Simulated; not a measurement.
**SiO₂: a line through an energy map**

Aim: follow the energy of SiO₂ (P4_2/mnm, No. 136; 6 atoms in the cell) along one coordinate, amplitude of mode 4 (222 cm⁻¹), with the other held at amplitude of mode 5 (369 cm⁻¹) = −0.014 Å.

Program: an electronic-structure code. Level of theory: DFT PBE, scalar-relativistic, plane waves, PAW. These are calculated values, not measurements.

4 further runs of the same task are left out: 4 set aside as unsound or not needed. Runs told in other sessions of the task aren't counted.

## (1) Starting point

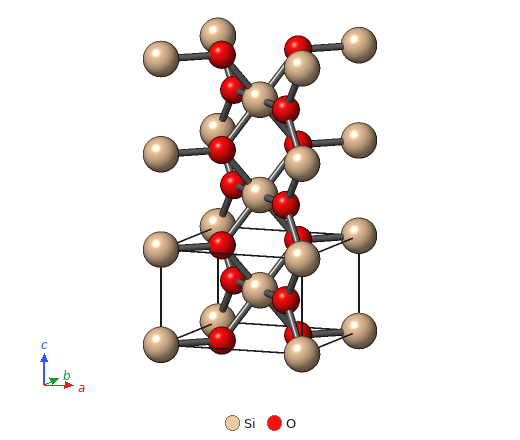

The starting structure, seen slightly off an axis (silicon light orange, oxygen red). 1×1×3 cells are drawn. Atoms on the faces are drawn again on the opposite ones.

As a file:

```cif
data_structure
_symmetry_space_group_name_H-M 'P 1'
_symmetry_Int_Tables_number 1
_cell_length_a 4.2359
_cell_length_b 4.2359
_cell_length_c 2.6898
_cell_angle_alpha 90.000
_cell_angle_beta 90.000
_cell_angle_gamma 90.000
_cell_volume 48.26
loop_
_atom_site_label
_atom_site_type_symbol
_atom_site_fract_x
_atom_site_fract_y
_atom_site_fract_z
_atom_site_occupancy
Si1 Si 0.50000 0.50000 0.50000 1
Si2 Si 0.00000 0.00000 0.00000 1
O1 O 0.69301 0.69301 0.00000 1
O2 O 0.19301 0.80699 0.50000 1
O3 O 0.30699 0.30699 0.00000 1
O4 O 0.80699 0.19301 0.50000 1
```

It goes back to an entry of the Materials Project, which need not be the stable form.

It is the result of an earlier relaxation at this level (volume 8.04 Å³/atom; gap on the mesh: 5.05 eV).

## (2) Plan of the line

The energy is mapped over two normal modes frozen in (zone-centre modes of the cell shown).

- amplitude of mode 4 (222 cm⁻¹), largest displacement: 11 values from −0.279 to 0.279 Å
- amplitude of mode 5 (369 cm⁻¹), largest displacement: 11 values from −0.072 to 0.072 Å

Nothing else is relaxed (the cell and all other modes fixed). Energies count from the relaxed high-symmetry cell. Points are written as (first, second).

The modes come from a phonon run on the reference cell, made beforehand.

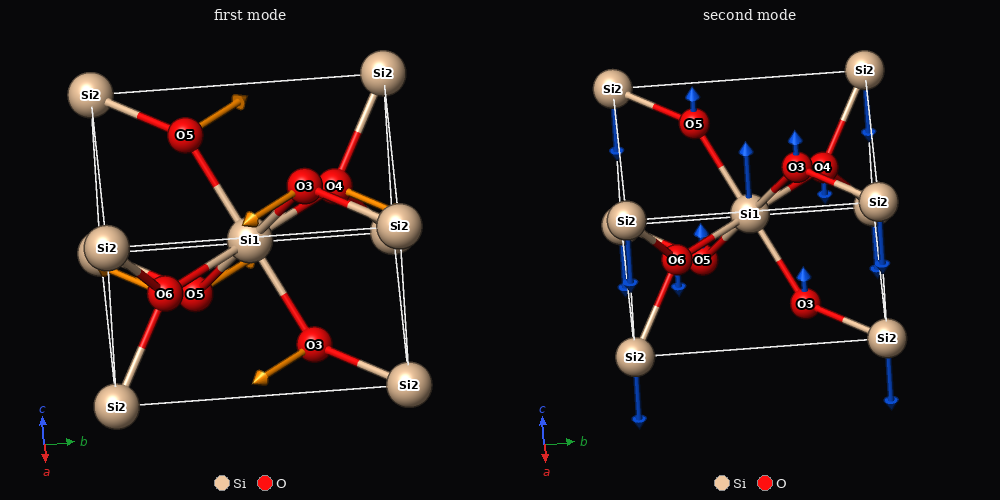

The reference structure; its two panels give the patterns of the first and the second mode as arrows.

The patterns, per unit of each coordinate (Å):

| atom | x1 | y1 | z1 | x2 | y2 | z2 |
| --- | --- | --- | --- | --- | --- | --- |
| Si1 | 0.000 | 0.000 | 0.000 | 0.000 | 0.000 | 1.000 |
| Si2 | 0.000 | 0.000 | 0.000 | 0.000 | 0.000 | -1.000 |
| O3 | 0.707 | -0.707 | 0.000 | 0.000 | 0.000 | 0.435 |
| O4 | 0.707 | 0.707 | 0.000 | 0.000 | 0.000 | -0.435 |
| O5 | -0.707 | 0.707 | 0.000 | 0.000 | 0.000 | 0.435 |
| O6 | -0.707 | -0.707 | 0.000 | 0.000 | 0.000 | -0.435 |

## (3) Point (−0.279 Å, −0.014 Å)

Contents of input.yaml:

```yaml
crystal:
  lattice:
    - [4.2358788266, 0.0, 0.0]
    - [0.0, 4.2358788266, 0.0]
    - [0.0, 0.0, 2.6897743046]
  atoms:
    - { symbol: Si, position: [0.5, 0.5, 0.494646391] }
    - { symbol: Si, position: [0.0, 0.0, 0.005353609] }
    - { symbol: O, position: [0.6464385634, 0.739587022, -0.002329215] }
    - { symbol: O, position: [0.1464385634, 0.760412978, 0.502329215] }
    - { symbol: O, position: [0.3535614366, 0.260412978, -0.002329215] }
    - { symbol: O, position: [0.8535614366, 0.239587022, 0.502329215] }
basis:
  ecutwfc: 520.0
kpoints:
  mp_grid: { grid: [6, 6, 8] }
hamiltonian:
  xc: pbe
  pseudopotentials: { kind: paw, paw: { folder: soft_1 } }
scf:
  occupations: { method: gaussian, width: 0.05 }
output:
  forces: true
  stress: true
  eigenvalues: true
```

Launch:

```bash
> dft run input.yaml --threads 2 --pin off --max-ram 4096MiB --backend cpu --events-out ev --progress --plain --runs-dir out
```

The program printed (excerpt; [...] marks lines left out):

```text
Warning: RAYON_NUM_THREADS=2 ignored (pool sized by the plan → 2); use --threads N
[...]
Pseudopotentials: kind: paw
Pseudopotential: Si, paw, valence charge 4, recommended cutoff 420 eV (normal), <dir>
Pseudopotential: O, paw, valence charge 6, recommended cutoff 420 eV (normal), <dir>
Functional definition: PBE
[...]
Crystal: 6 atoms, lattice volume = 48.262 Å³
Basis set: ecut = 520 eV, 1283 PW (Γ), exchange–correlation on 64×64×48 points (8 copies of the dense FFT grid, shifted against one another)
Bands: 22, of which v1, the nominal top of the filled ones, is band 16 counted from 1 (15 counted from 0)
Symmetry: 4 space group operations
Space group: P21212 (ITA 18), of the structure as read, at distance tolerance 3.6e-5 Å
k-points: 80 of 288 (time reversal used)
[...]
SCF iter   1: F=—  HF=-3548.493984 eV  |F-HF|=—  |Δ(HF+E_count)|=         —  Δρ=1.39e-1  dr2=7.80e0  ethr=3.10e-3  ⟨swp⟩=6.1  Hψ=9527  notcnv=0  defer=1
[...]
SCF iter   7: F=-3546.467672 eV  HF=-3546.467672 eV  |F-HF|=3.25e-9  |Δ(HF+E_count)|=   2.72e-7  Δρ=3.53e-6  dr2=2.08e-9  ethr=3.13e-10  ⟨swp⟩=10.5  Hψ=8993  notcnv=0
[...]
SCF converged after 7 iterations
Free energy (F): -3546.467672 eV
[...]
E sigma→0 (E₀):  -3546.467672 eV
Fermi energy:    12.159037 eV
[...]
--- Forces (eV/Å), atoms counted from 1 ---
  atom   1  Si     0.00000000     0.00000000     0.17649046
  atom   2  Si     0.00000000     0.00000000    -0.17649046
  atom   3  O      0.59977860    -1.22312802     0.05579957
  atom   4  O      0.59977860     1.22312802    -0.05579957
  atom   5  O     -0.59977860     1.22312802     0.05579957
  atom   6  O     -0.59977860    -1.22312802    -0.05579957
[...]
--- Stress (GPa, compression-positive) ---
        5.729293       0.000000       0.000000
        0.000000     -15.493582       0.000000
        0.000000       0.000000      -5.253125
  P = ⅓ Tr σ = -5.0058 GPa (-50.058 kbar)
--- Band table (eV; the first three rows and the last of 80) ---
  k-point 0: bands = ["-12.0074", "-8.8663", "-8.4231", "-8.2361", "-0.4747", "2.8808", "4.0831", "4.9708", "5.0744", "5.1728", "7.0025", "7.5070", "7.7088", "9.1514", "9.3982", "9.6397", "14.6784", "16.5485", "18.2463", "18.4442", "21.3342"]
[...]
```

Run time: 5.2 s. Hardware: 2 threads of AMD EPYC 7R43 (Zen 3), shared host; peak memory 0.43 GiB.

On the map this point reads 0.589 eV.

## (4) Point (−0.223 Å, −0.014 Å)

Contents of input.yaml:

```yaml
crystal:
  lattice:
    - [4.2358788266, 0.0, 0.0]
    - [0.0, 4.2358788266, 0.0]
    - [0.0, 0.0, 2.6897743046]
  atoms:
    - { symbol: Si, position: [0.5, 0.5, 0.494646391] }
    - { symbol: Si, position: [0.0, 0.0, 0.005353609] }
    - { symbol: O, position: [0.6557534092, 0.7302721762, -0.002329215] }
    - { symbol: O, position: [0.1557534092, 0.7697278238, 0.502329215] }
    - { symbol: O, position: [0.3442465908, 0.2697278238, -0.002329215] }
    - { symbol: O, position: [0.8442465908, 0.2302721762, 0.502329215] }
basis:
  ecutwfc: 520.0
kpoints:
  mp_grid: { grid: [6, 6, 8] }
hamiltonian:
  xc: pbe
  pseudopotentials: { kind: paw, paw: { folder: soft_1 } }
scf:
  occupations: { method: gaussian, width: 0.05 }
output:
  forces: true
  stress: true
  eigenvalues: true
  write_density: true
  write_potential: true
  elf: true
  volumetric_format: npy
```

Launch:

```bash
> dft run input.yaml --threads 2 --pin off --max-ram 4096MiB --backend cpu --events-out ev --progress --plain --runs-dir out
```

The program printed (excerpt; [...] marks lines left out):

```text
Warning: RAYON_NUM_THREADS=2 ignored (pool sized by the plan → 2); use --threads N
[...]
[... 4 set-up lines as earlier in the session ...]
[...]
Crystal: 6 atoms, lattice volume = 48.262 Å³
Basis set: ecut = 520 eV, 1283 PW (Γ), exchange–correlation on 64×64×48 points (8 copies of the dense FFT grid, shifted against one another)
Bands: 22, of which v1, the nominal top of the filled ones, is band 16 counted from 1 (15 counted from 0)
[... 2 set-up lines as earlier in the session ...]
k-points: 80 of 288 (time reversal used)
[...]
SCF iter   1: F=—  HF=-3548.769558 eV  |F-HF|=—  |Δ(HF+E_count)|=         —  Δρ=1.41e-1  dr2=7.89e0  ethr=3.10e-3  ⟨swp⟩=6.1  Hψ=9543  notcnv=0  defer=1
[...]
SCF iter   7: F=-3546.709270 eV  HF=-3546.709270 eV  |F-HF|=2.97e-9  |Δ(HF+E_count)|=   2.22e-7  Δρ=3.70e-6  dr2=2.36e-9  ethr=3.13e-10  ⟨swp⟩=15.1  Hψ=14152  notcnv=0
[...]
SCF converged after 7 iterations
Free energy (F): -3546.709270 eV
[...]
E sigma→0 (E₀):  -3546.709270 eV
Fermi energy:    12.198420 eV
[...]
--- Forces (eV/Å), atoms counted from 1 ---
  atom   1  Si     0.00000000     0.00000000     0.18552739
  atom   2  Si     0.00000000     0.00000000    -0.18552739
  atom   3  O      0.43380028    -0.82932550     0.05403465
  atom   4  O      0.43380028     0.82932550    -0.05403465
  atom   5  O     -0.43380028     0.82932550     0.05403465
  atom   6  O     -0.43380028    -0.82932550    -0.05403465
[...]
--- Stress (GPa, compression-positive) ---
        5.517520       0.000000       0.000000
        0.000000     -12.482520       0.000000
        0.000000       0.000000      -3.528096
  P = ⅓ Tr σ = -3.4977 GPa (-34.977 kbar)
--- Band table (eV; the first three rows and the last of 80) ---
[... band rows left out ...]
[...]
```

Run time: 6.9 s. Hardware: 2 threads of AMD EPYC 7R43 (Zen 3), shared host; peak memory 0.45 GiB.

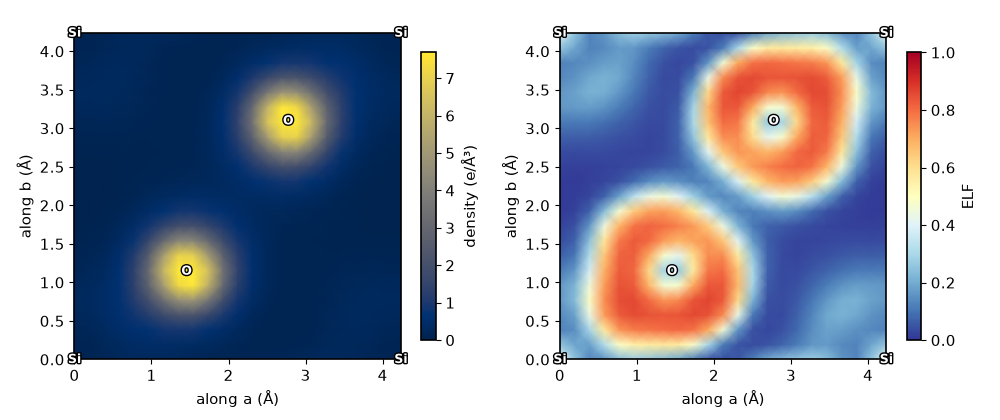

Density (left) and ELF (right) in a lattice plane of the grid's cell (edges 4.24 and 4.24 Å, at 0.005 of the third edge), which holds Si and O. Only atoms in the plane are labelled; the density scale stops at 7.69 e/Å³. Both are smooth fields of the valence electrons: close to the nuclei they are not physical.

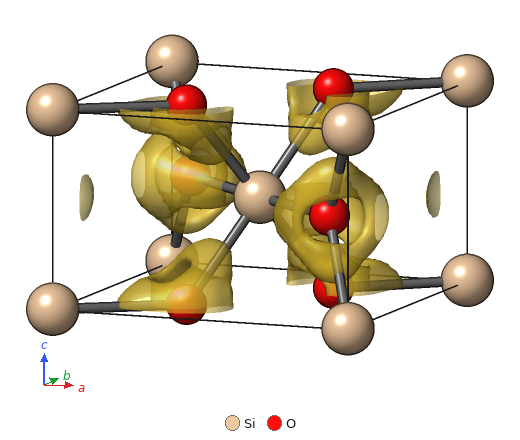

Surface of ELF = 0.80, drawn in one cell.

The highest ELF values outside the cores: 0.87 beside O, off the lines to its neighbours, 0.6 Å from O; 0.86 on the O–Si line, 0.6 Å from O.

On the map this point reads 0.347 eV.

## (5) Point (−0.167 Å, −0.014 Å)

Contents of input.yaml:

```yaml
crystal:
  lattice:
    - [4.2358788266, 0.0, 0.0]
    - [0.0, 4.2358788266, 0.0]
    - [0.0, 0.0, 2.6897743046]
  atoms:
    - { symbol: Si, position: [0.5, 0.5, 0.494646391] }
    - { symbol: Si, position: [0.0, 0.0, 0.005353609] }
    - { symbol: O, position: [0.6650682551, 0.7209573303, -0.002329215] }
    - { symbol: O, position: [0.1650682551, 0.7790426697, 0.502329215] }
    - { symbol: O, position: [0.3349317449, 0.2790426697, -0.002329215] }
    - { symbol: O, position: [0.8349317449, 0.2209573303, 0.502329215] }
basis:
  ecutwfc: 520.0
kpoints:
  mp_grid: { grid: [6, 6, 8] }
hamiltonian:
  xc: pbe
  pseudopotentials: { kind: paw, paw: { folder: soft_1 } }
scf:
  occupations: { method: gaussian, width: 0.05 }
output:
  forces: true
  stress: true
  eigenvalues: true
```

Launch:

```bash
> dft run input.yaml --threads 2 --pin off --max-ram 4096MiB --backend cpu --events-out ev --progress --plain --runs-dir out
```

The program printed (excerpt; [...] marks lines left out):

```text
[...]
SCF converged after 7 iterations
Free energy (F): -3546.873207 eV
[...]
E sigma→0 (E₀):  -3546.873207 eV
Fermi energy:    12.308753 eV
[...]
--- Forces (eV/Å), atoms counted from 1 ---
  atom   1  Si     0.00000000     0.00000000     0.19288630
  atom   2  Si     0.00000000     0.00000000    -0.19288630
  atom   3  O      0.30627841    -0.52692917     0.05255321
  atom   4  O      0.30627841     0.52692917    -0.05255321
  atom   5  O     -0.30627841     0.52692917     0.05255321
  atom   6  O     -0.30627841    -0.52692917    -0.05255321
[...]
--- Stress (GPa, compression-positive) ---
        4.910895       0.000000       0.000000
        0.000000      -9.127699       0.000000
        0.000000       0.000000      -2.058417
  P = ⅓ Tr σ = -2.0917 GPa (-20.917 kbar)
--- Band table (eV; the first three rows and the last of 80) ---
  k-point 0: bands = ["-12.1492", "-8.8977", "-8.5389", "-8.5094", "-0.5786", "3.1650", "4.0504", "4.4500", "4.8766", "5.0856", "6.9020", "7.2168", "7.5542", "9.0410", "9.3675", "9.7289", "14.8886", "16.5840", "18.2412", "18.3655", "21.4349"]
[...]
```

Run time: 5 s. Hardware: 2 threads of AMD EPYC 7R43 (Zen 3), shared host; peak memory 0.45 GiB.

That is 0.183 eV from the zero.

## (6) Point (−0.112 Å, −0.014 Å)

Contents of input.yaml:

```yaml
crystal:
  lattice:
    - [4.2358788266, 0.0, 0.0]
    - [0.0, 4.2358788266, 0.0]
    - [0.0, 0.0, 2.6897743046]
  atoms:
    - { symbol: Si, position: [0.5, 0.5, 0.494646391] }
    - { symbol: Si, position: [0.0, 0.0, 0.005353609] }
    - { symbol: O, position: [0.674383101, 0.7116424844, -0.002329215] }
    - { symbol: O, position: [0.174383101, 0.7883575156, 0.502329215] }
    - { symbol: O, position: [0.325616899, 0.2883575156, -0.002329215] }
    - { symbol: O, position: [0.825616899, 0.2116424844, 0.502329215] }
basis:
  ecutwfc: 520.0
kpoints:
  mp_grid: { grid: [6, 6, 8] }
hamiltonian:
  xc: pbe
  pseudopotentials: { kind: paw, paw: { folder: soft_1 } }
scf:
  occupations: { method: gaussian, width: 0.05 }
output:
  forces: true
  stress: true
  eigenvalues: true
  write_density: true
  write_potential: true
  elf: true
  volumetric_format: npy
```

Launch:

```bash
> dft run input.yaml --threads 2 --pin off --max-ram 4096MiB --backend cpu --events-out ev --progress --plain --runs-dir out
```

The program printed (excerpt; [...] marks lines left out):

```text
[...]
SCF converged after 7 iterations
Free energy (F): -3546.977398 eV
[...]
E sigma→0 (E₀):  -3546.977398 eV
Fermi energy:    12.404012 eV
[...]
--- Forces (eV/Å), atoms counted from 1 ---
  atom   1  Si    -0.00000000     0.00000000     0.19832359
  atom   2  Si     0.00000000     0.00000000    -0.19832359
  atom   3  O      0.20223060    -0.29848757     0.05144133
  atom   4  O      0.20223060     0.29848757    -0.05144133
  atom   5  O     -0.20223060     0.29848757     0.05144133
  atom   6  O     -0.20223060    -0.29848757    -0.05144133
[...]
--- Stress (GPa, compression-positive) ---
        3.823013       0.000000       0.000000
        0.000000      -5.773794       0.000000
        0.000000       0.000000      -0.932889
  P = ⅓ Tr σ = -0.9612 GPa (-9.612 kbar)
--- Band table (eV; the first three rows and the last of 80) ---
  k-point 0: bands = ["-12.1953", "-8.8792", "-8.6182", "-8.5786", "-0.6113", "3.3378", "4.0419", "4.2012", "4.8132", "5.0494", "6.8935", "7.1060", "7.5039", "9.0371", "9.2618", "9.8523", "14.9557", "16.5941", "18.2489", "18.3320", "21.2878", "21.4690"]
[...]
```

It took 7.2 s on 2 threads of AMD EPYC 7R43 (Zen 3), shared host; peak memory 0.45 GiB.

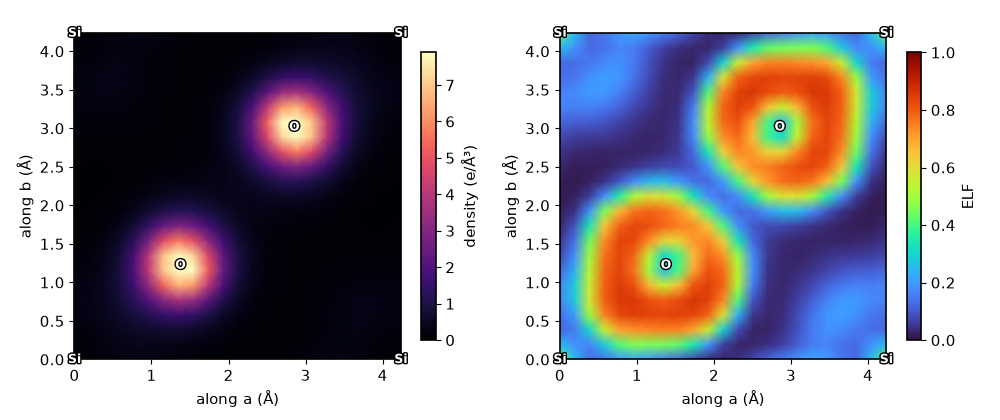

Density (left) and ELF (right) in a lattice plane of the grid's cell (edges 4.24 and 4.24 Å, at 0.005 of the third edge), which holds Si and O. Only atoms in the plane are labelled. Both are smooth fields of the valence electrons: close to the nuclei they are not physical.

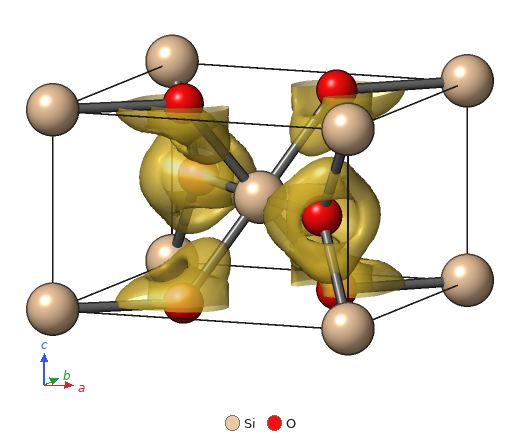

Surface of ELF = 0.80, drawn in one cell.

Maxima of ELF outside the ion cores: 0.86 on the O–Si line, 0.7 Å from O; 0.86 beside O, off the lines to its neighbours, 0.6 Å from O.

That is 0.079 eV from the zero.

## (7) The run at (−0.056 Å, −0.014 Å)

Contents of input.yaml:

```yaml
crystal:
  lattice:
    - [4.2358788266, 0.0, 0.0]
    - [0.0, 4.2358788266, 0.0]
    - [0.0, 0.0, 2.6897743046]
  atoms:
    - { symbol: Si, position: [0.5, 0.5, 0.494646391] }
    - { symbol: Si, position: [0.0, 0.0, 0.005353609] }
    - { symbol: O, position: [0.6836979468, 0.7023276386, -0.002329215] }
    - { symbol: O, position: [0.1836979468, 0.7976723614, 0.502329215] }
    - { symbol: O, position: [0.3163020532, 0.2976723614, -0.002329215] }
    - { symbol: O, position: [0.8163020532, 0.2023276386, 0.502329215] }
basis:
  ecutwfc: 520.0
kpoints:
  mp_grid: { grid: [6, 6, 8] }
hamiltonian:
  xc: pbe
  pseudopotentials: { kind: paw, paw: { folder: soft_1 } }
scf:
  occupations: { method: gaussian, width: 0.05 }
output:
  forces: true
  stress: true
  eigenvalues: true
```

Launch:

```bash
> dft run input.yaml --threads 2 --pin off --max-ram 4096MiB --backend cpu --events-out ev --progress --plain --runs-dir out
```

The program printed (excerpt; [...] marks lines left out):

```text
Warning: RAYON_NUM_THREADS=2 ignored (pool sized by the plan → 2); use --threads N
[...]
[... 4 set-up lines as earlier in the session ...]
[...]
Crystal: 6 atoms, lattice volume = 48.262 Å³
Basis set: ecut = 520 eV, 1283 PW (Γ), exchange–correlation on 64×64×48 points (8 copies of the dense FFT grid, shifted against one another)
Bands: 22, of which v1, the nominal top of the filled ones, is band 16 counted from 1 (15 counted from 0)
[... 2 set-up lines as earlier in the session ...]
k-points: 80 of 288 (time reversal used)
[...]
SCF iter   1: F=—  HF=-3549.161157 eV  |F-HF|=—  |Δ(HF+E_count)|=         —  Δρ=1.43e-1  dr2=8.08e0  ethr=3.10e-3  ⟨swp⟩=6.1  Hψ=9570  notcnv=0
[...]
SCF converged after 7 iterations
Free energy (F): -3547.034711 eV
[...]
E sigma→0 (E₀):  -3547.034711 eV
Fermi energy:    12.463841 eV
[...]
--- Forces (eV/Å), atoms counted from 1 ---
  atom   1  Si     0.00000000     0.00000000     0.20166081
  atom   2  Si     0.00000000     0.00000000    -0.20166081
  atom   3  O      0.10608907    -0.12771970     0.05075121
  atom   4  O      0.10608907     0.12771970    -0.05075121
  atom   5  O     -0.10608907     0.12771970     0.05075121
  atom   6  O     -0.10608907    -0.12771970    -0.05075121
[...]
--- Stress (GPa, compression-positive) ---
        2.198271       0.000000       0.000000
        0.000000      -2.667948       0.000000
        0.000000       0.000000      -0.224925
  P = ⅓ Tr σ = -0.2315 GPa (-2.315 kbar)
--- Band table (eV; the first three rows and the last of 80) ---
  k-point 0: bands = ["-12.2232", "-8.8408", "-8.7096", "-8.6032", "-0.6308", "3.5296", "3.9633", "4.0372", "4.7748", "5.0258", "6.9109", "7.0179", "7.4735", "9.0606", "9.1750", "9.9315", "14.9962", "16.6001", "18.2621", "18.3036", "21.1224"]
[...]
```

It took 5.6 s on 2 threads of AMD EPYC 7R43 (Zen 3), shared host; peak memory 0.45 GiB.

Energy on the map's scale: 0.022 eV.

(Part 1 of 2 ends here.)
